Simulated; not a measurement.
# Hybrid functionals on glassy 43SiO2-23Al2O3-34BaO (mol %) (109 atoms)

Wanted: a ladder of functionals for glassy 43SiO2-23Al2O3-34BaO (mol %) (109 atoms) at one geometry.

Main program and level: unnamed code; Kohn-Sham DFT, PBE, PAW (set soft_2), plane waves.

### 1. Starting point

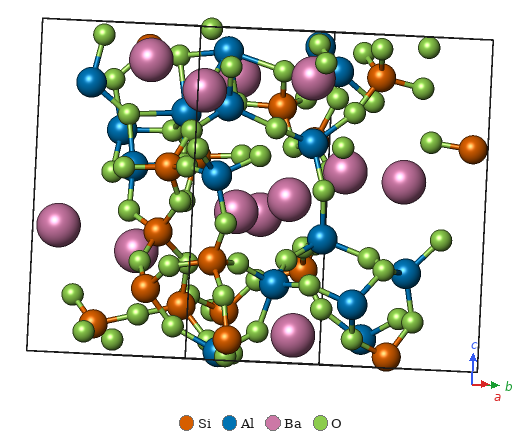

Start, viewed slightly off an axis; silicon orange, aluminium blue, barium pink, oxygen green. Bonds to atoms that aren't drawn are left out. Some periodic images of atoms are drawn too.

The cell holds 109 atoms: 15 Si, 16 Al, 12 Ba and 66 O. Cell: a = 11.621 Å, b = 11.621 Å, c = 11.621 Å, α = 90.0°, β = 90.0°, γ = 90.0°. 109 atoms (15 Si, 16 Al, 12 Ba, 66 O) placed at random at 3.69 g/cm³, melted at 4000 K for 10 ps at fixed volume with the Morse and Coulomb pair potential with partial charges (Pedone, Malavasi, Menziani, Cormack and Segre, J. Phys. Chem. B 110, 11780 (2006)). Quenched from 4000 K to 300 K at 50 K/ps and fixed volume, held 10 ps at zero pressure.

Before any run, some limits are plain. The quench rate of 50 K/ps far exceeds what a furnace or splat quench reaches, so expect more defects and frozen-in strain than in a real sample. The network of bonds at the start is that of the classical potential that made the cell, and needn't be the one that DFT or experiment would give. Sampling is at Γ alone, for a cell whose shortest periodic width is 12 Å. The levels lack spin–orbit coupling, which is large for the heavy elements here.

### 2. Plane-wave single point

This run is the reference for what follows, at a cutoff of 420 eV.

input.yaml

```yaml
crystal:
  lattice:
    - [11.62145, 0.0, 0.0]
    - [0.0, 11.62145, 0.0]
    - [0.0, 0.0, 11.62145]
  atoms:
    - { symbol: Si, position: [0.78288, 0.19385, 0.29656] }
    - { symbol: Si, position: [0.80207, 0.79395, 0.03293] }
    - { symbol: Si, position: [0.21759, 0.10452, 0.0902] }
    - { symbol: Si, position: [0.59002, 0.84745, 0.87033] }
    - { symbol: Si, position: [0.57255, 0.0851, 0.20437] }
    - { symbol: Si, position: [0.40856, 0.20743, 0.37557] }
    - { symbol: Si, position: [0.92188, 0.18265, 0.06225] }
    - { symbol: Si, position: [0.35328, 0.64206, 0.76818] }
    - { symbol: Si, position: [0.18366, 0.567, 0.14627] }
    - { symbol: Si, position: [0.33813, 0.74704, 0.28131] }
    - { symbol: Si, position: [0.56179, 0.15097, 0.57276] }
    - { symbol: Si, position: [0.04578, 0.52435, 0.60634] }
    - { symbol: Si, position: [0.32264, 0.34477, 0.15794] }
    - { symbol: Si, position: [0.05054, 0.34399, 0.92476] }
    - { symbol: Si, position: [0.99838, 0.95017, 0.66775] }
    - { symbol: Al, position: [0.02763, 0.27496, 0.6763] }
    - { symbol: Al, position: [0.01251, 0.94706, 0.95351] }
    - { symbol: Al, position: [0.65598, 0.29725, 0.02409] }
    - { symbol: Al, position: [0.56772, 0.63622, 0.66245] }
    - { symbol: Al, position: [0.3215, 0.46711, 0.92698] }
    - { symbol: Al, position: [0.79654, 0.84982, 0.28551] }
    - { symbol: Al, position: [0.16496, 0.08799, 0.81496] }
    - { symbol: Al, position: [0.84672, 0.16157, 0.55353] }
    - { symbol: Al, position: [0.90642, 0.61229, 0.18512] }
    - { symbol: Al, position: [0.427, 0.90764, 0.08113] }
    - { symbol: Al, position: [0.26705, 0.87543, 0.88101] }
    - { symbol: Al, position: [0.23471, 0.20641, 0.56916] }
    - { symbol: Al, position: [0.70732, 0.45076, 0.23486] }
    - { symbol: Al, position: [0.53344, 0.36114, 0.76367] }
    - { symbol: Al, position: [0.59252, 0.66982, 0.37675] }
    - { symbol: Al, position: [0.24942, 0.37107, 0.73788] }
    - { symbol: Ba, position: [0.78666, 0.13873, 0.8079] }
    - { symbol: Ba, position: [0.0528, 0.65094, 0.85383] }
    - { symbol: Ba, position: [0.07304, 0.04856, 0.38122] }
    - { symbol: Ba, position: [0.33999, 0.87456, 0.58149] }
    - { symbol: Ba, position: [0.03651, 0.75564, 0.44118] }
    - { symbol: Ba, position: [0.7805, 0.44893, 0.49155] }
    - { symbol: Ba, position: [0.35366, 0.501, 0.44659] }
    - { symbol: Ba, position: [0.52654, 0.6209, 0.08407] }
    - { symbol: Ba, position: [0.71544, 0.87263, 0.56007] }
    - { symbol: Ba, position: [0.03651, 0.33822, 0.31493] }
    - { symbol: Ba, position: [0.44236, 0.13811, 0.89104] }
    - { symbol: Ba, position: [0.76557, 0.51959, 0.85935] }
    - { symbol: O, position: [0.38942, 0.40572, 0.05616] }
    - { symbol: O, position: [0.46342, 0.11983, 0.28499] }
    - { symbol: O, position: [0.85531, 0.19512, 0.4118] }
    - { symbol: O, position: [0.51068, 0.22255, 0.47024] }
    - { symbol: O, position: [0.68305, 0.79374, 0.95622] }
    - { symbol: O, position: [0.89351, 0.72061, 0.29282] }
    - { symbol: O, position: [0.12332, 0.08053, 0.17523] }
    - { symbol: O, position: [0.46174, 0.85369, 0.94136] }
    - { symbol: O, position: [0.62175, 0.5345, 0.30918] }
    - { symbol: O, position: [0.03986, 0.4918, 0.47184] }
    - { symbol: O, position: [0.80226, 0.24339, 0.01299] }
    - { symbol: O, position: [0.58892, 0.7621, 0.76053] }
    - { symbol: O, position: [0.09868, 0.40938, 0.68124] }
    - { symbol: O, position: [0.37932, 0.32843, 0.28575] }
    - { symbol: O, position: [0.05008, 0.99373, 0.8001] }
    - { symbol: O, position: [0.84959, 0.4942, 0.23739] }
    - { symbol: O, position: [0.2735, 0.528, 0.77373] }
    - { symbol: O, position: [0.62524, 0.64869, 0.52303] }
    - { symbol: O, position: [0.43327, 0.59915, 0.8757] }
    - { symbol: O, position: [0.91198, 0.05628, 0.63247] }
    - { symbol: O, position: [0.25781, 0.6332, 0.24446] }
    - { symbol: O, position: [0.39189, 0.36222, 0.81946] }
    - { symbol: O, position: [0.21123, 0.43043, 0.18839] }
    - { symbol: O, position: [0.69976, 0.13768, 0.57653] }
    - { symbol: O, position: [0.58474, 0.17735, 0.09481] }
    - { symbol: O, position: [0.30377, 0.33948, 0.58378] }
    - { symbol: O, position: [0.53756, 0.23545, 0.68517] }
    - { symbol: O, position: [0.05013, 0.5971, 0.14736] }
    - { symbol: O, position: [0.88297, 0.28638, 0.61867] }
    - { symbol: O, position: [0.1786, 0.11659, 0.9597] }
    - { symbol: O, position: [0.23759, 0.57249, 0.02096] }
    - { symbol: O, position: [0.01846, 0.24404, 0.8271] }
    - { symbol: O, position: [0.41575, 0.65345, 0.65035] }
    - { symbol: O, position: [0.92857, 0.84422, 0.6828] }
    - { symbol: O, position: [0.10235, 0.95089, 0.58387] }
    [... 25 atom lines left out ...]
    - { symbol: O, position: [0.08669, 0.21651, 0.54956] }
    - { symbol: O, position: [0.97411, 0.44775, 0.90712] }
    - { symbol: O, position: [0.28277, 0.21972, 0.12478] }
    - { symbol: O, position: [0.25804, 0.82757, 0.36044] }
    - { symbol: O, position: [0.5094, 0.02587, 0.56546] }
    - { symbol: O, position: [0.18282, 0.37455, 0.90745] }
kpoints:
  mp_grid: { grid: [1, 1, 1] }
hamiltonian:
  xc: pbe
scf:
  occupations: { method: fermi_dirac, width: 0.025 }
output:
  forces: true
  stress: true
  populations: true
  dos:
    method: { smearing: { sigma: 0.08 } }
    de: 0.1
    projected: { site_lists: { Al: [Al], Ba: [Ba], O: [O], Si: [Si] } }
  eigenvalues: true
  write_density: true
  write_potential: true
  volumetric_format: npy
```

Started as:

```
$ dft run input.yaml --threads 4 --pin off --max-ram 8192MiB --backend cpu --events-out ev --progress --plain --runs-dir out
```

Numbers of over 12 decimals in the logs are rounded to 6 here.

The log of the run:

```text
Engine: dft, aarch64-unknown-linux-gnu
Pseudopotentials: kind: paw
Pseudopotential: Si, paw, valence charge 4, recommended cutoff 420 eV (normal), Si.paw
Pseudopotential: Al, paw, valence charge 3, recommended cutoff 420 eV (normal), Al.paw
Pseudopotential: Ba, paw, valence charge 10, recommended cutoff 420 eV (normal), Ba.paw
Pseudopotential: O, paw, valence charge 6, recommended cutoff 420 eV (normal), O.paw
[... 5 lines on functional and potentials left out ...]
Crystal: 109 atoms, lattice volume = 1569.571 Å³
Basis set: ecut = 420 eV, 30839 PW (Γ), exchange–correlation on 160×160×160 points (8 copies of the dense FFT grid, shifted against one another)
Bands: 421, of which v1, the nominal top of the filled ones, is band 312 counted from 1 (311 counted from 0)
Symmetry: 1 space group operations
Space group: P1 (ITA 1), of the structure as read, at distance tolerance 1.2e-4 Å
k-points: 1
[... 9 lines on functional and potentials left out ...]
Initial density: superposition of atomic densities (neutral atoms: chi_scale 0, normalization atom), corrected by the library's trained network
Initial wavefunctions: pseudopotential atomic-orbital guess
Functional: x = pbe(κ = 0.804, μ = 0.219515), c = pbe(β = 0.066725)
SCF iter   1: F=—  HF=-127122.058602 eV  |F-HF|=—  |Δ(HF+E_count)|=         —  Δρ=2.17e-3  dr2=1.00e-1  ethr=1.77e-3  ⟨swp⟩=6.0  Hψ=1937  notcnv=0  defer=95
preconditioner: auto → Resta (q_TF=auto, 2.340 Å⁻¹)  ε∞=3.6  [insulator: Δε(μ)=3.176 eV  Ē_g=14.294 eV  σ=0.025 eV  W_gap=1.00  n_scr=340 (ndim 8)  ℏωp=23.0 eV  f_vac=0.072  D(μ)=0.00/eV (n_scr^D=0)  ε∞_Penn≈3.6]
SCF iter   2: F=—  HF=-127122.052838 eV  |F-HF|=—  |Δ(HF+E_count)|=   5.76e-3  Δρ=1.22e-3  dr2=2.43e-2  ethr=1.60e-5  ⟨swp⟩=2.0  Hψ=795  notcnv=0  defer=103
SCF iter   3: F=—  HF=-127122.055671 eV  |F-HF|=—  |Δ(HF+E_count)|=   2.83e-3  Δρ=5.27e-4  dr2=7.07e-3  ethr=3.89e-6  ⟨swp⟩=2.0  Hψ=561  notcnv=0  defer=103
SCF iter   4: F=—  HF=-127122.056472 eV  |F-HF|=—  |Δ(HF+E_count)|=   8.01e-4  Δρ=1.82e-4  dr2=6.06e-4  ethr=1.13e-6  ⟨swp⟩=2.0  Hψ=557  notcnv=0  defer=103
SCF iter   5: F=—  HF=-127122.056579 eV  |F-HF|=—  |Δ(HF+E_count)|=   1.06e-4  Δρ=1.23e-4  dr2=2.18e-4  ethr=9.71e-8  ⟨swp⟩=2.0  Hψ=617  notcnv=0  defer=103
SCF iter   6: F=—  HF=-127122.056572 eV  |F-HF|=—  |Δ(HF+E_count)|=   7.24e-6  Δρ=3.34e-5  dr2=1.98e-5  ethr=3.49e-8  ⟨swp⟩=2.0  Hψ=557  notcnv=0  defer=103
SCF iter   7: F=—  HF=-127122.056420 eV  |F-HF|=—  |Δ(HF+E_count)|=   1.52e-4  Δρ=1.73e-5  dr2=4.14e-6  ethr=3.18e-9  ⟨swp⟩=2.0  Hψ=618  notcnv=0  defer=103
SCF iter   8: F=—  HF=-127122.056421 eV  |F-HF|=—  |Δ(HF+E_count)|=   1.40e-6  Δρ=7.46e-6  dr2=9.06e-7  ethr=6.64e-10  ⟨swp⟩=2.0  Hψ=588  notcnv=0  defer=103
SCF iter   9: F=—  HF=-127122.056422 eV  |F-HF|=—  |Δ(HF+E_count)|=   5.56e-7  Δρ=2.60e-6  dr2=1.17e-7  ethr=1.45e-10  ⟨swp⟩=2.0  Hψ=565  notcnv=0  defer=103
SCF iter  10: F=-127122.056422 eV  HF=-127122.056422 eV  |F-HF|=3.62e-9  |Δ(HF+E_count)|=   6.97e-8  Δρ=1.31e-6  dr2=2.52e-8  ethr=1.60e-11  ⟨swp⟩=24.0  Hψ=4270  notcnv=0
SCF 1 converged in 10 iterations: F = -127122.056422 eV  dr2 = 2.52e-8
  greatest PAW one-centre occupation: 0.955 electrons in one spin orbital (limit 2), on the Ba atom at site 31 (counted from 0), in its partial waves of l = 0
SCF converged after 10 iterations
Free energy (F): -127122.056422 eV
Harris-Foulkes:  -127122.056422 eV  (|F-HF|=3.62e-9)
Internal energy: -127122.056422 eV  (E = F + TS)
E sigma→0 (E₀):  -127122.056422 eV
Fermi energy:    7.343094 eV
--- Per-component energies (eV) ---
  E_band       = -1627.608676
  E_kinetic    = 14908.503289
  E_local      = -35566.381796  (includes V_loc(G=0)·N_el)
  E_nonlocal   = 4388.813564
  E_hartree    = 13355.249869
  E_xc         = -8441.370051
  E_vxc        = -9124.188492  (∫ρ·V_xc dr)
  E_paw        = -88368.557345  (= ΣΔE_a)
  E_vpaw       = -2945.021317  (= ΣTr[D̂ρ^β])
  E_aug_tail   = 0.167312  (compensation charges beyond the density's cutoff)
  E_ewald      = -27398.481264
  E_smearing   = -0.000000  (= −TS)
  E_closure    = -0.000000  (closes the sum)
  Σ components = -127122.056422   (vs F -127122.056422, Δ=0.00e0)
--- Forces (eV/Å), atoms counted from 1 ---
  atom   1  Si    -0.22926981     1.53469909    -2.48829514
  atom   2  Si     0.12813723     3.10121726     1.24370603
  atom   3  Si     2.47033030    -1.07904645    -3.00183849
  atom   4  Si    -1.28240690     0.57693925     0.00590733
  atom   5  Si    -1.57047311     2.46425558    -2.56712025
  atom   6  Si     0.85499085     0.39455403    -1.76229922
  atom   7  Si    -1.84970442     2.04626156    -1.12335128
  atom   8  Si    -0.73975462    -2.30436592     3.32016049
  atom   9  Si     0.39364995    -0.72586620    -0.58547764
  atom  10  Si    -3.16331854    -0.16314467     2.67051816
  atom  11  Si     0.46558606    -0.56070161     2.45234346
  atom  12  Si     1.25087737    -0.62893833    -0.35535577
  atom  13  Si    -0.98098456     0.34851542     0.11487132
  atom  14  Si     0.85276445    -3.16457220    -0.47535133
[...]
atom 108  O     -0.92851024    -1.68293456     0.55224889
  atom 109  O      2.91171496     0.25567760    -0.80710116
  max |Σ_I F_I| component: 7.09e-5 eV/Å
--- Stress (GPa, compression-positive) ---
        5.042076       1.490888       0.259417
        1.490882       7.617841      -0.727814
        0.259416      -0.727811       5.249915
  P = ⅓ Tr σ = 5.9699 GPa (59.699 kbar)
--- Band table (eV) ---
  k-point 0: bands = ["-21.3055", "-21.0307", "-20.9408", "-20.9059", [... 405 levels ...], "14.1571", "14.1638", "14.1759", "14.1896", "14.2306", "14.2439", "14.2538", "14.2912", "14.3193", "14.3379", "14.3467", "14.3674"]
--- Löwdin populations: 109 sites ---
  site symbol       q [e]
     0     Si      2.2804
     1     Si      2.3073
     2     Si      2.3025
[...]
108      O      6.8091
  spilling = 0.012828 (of n_electrons = 624.000000)
```

The job ended after 33 s (4 threads of Arm Neoverse V2, shared host; peak memory 2.2 GiB; 2.1 min of CPU time).

Numbers from this run:

```
free energy                                      : -127122.0564 eV
free energy per atom                             : -1166.2574 eV/atom
SCF cycles                                       : 10
pressure                                         : 5.97 GPa
r.m.s. force component                           : 1.35 eV/Å
longest force                                    : 6.098 eV/Å
Fermi energy                                     : 7.343 eV
gap (highest filled to lowest empty level) : 3.081 eV
spilling of the projection                       : 0.01283
```

The r.m.s. force component of 1.3 eV/Å and the pressure of 6.0 GPa set the scale for the differences below.

[end of part 1 of 4]

[Logs are printed without paths, hosts, clocks, repeated set-up lines and the standing remarks that a program may print on its own settings, such as how far it seeks lower states.]

[Hosts, paths, dates, database ids (printed as entryN), source tags and the programs' standing remarks are cut or masked in the printed files.]
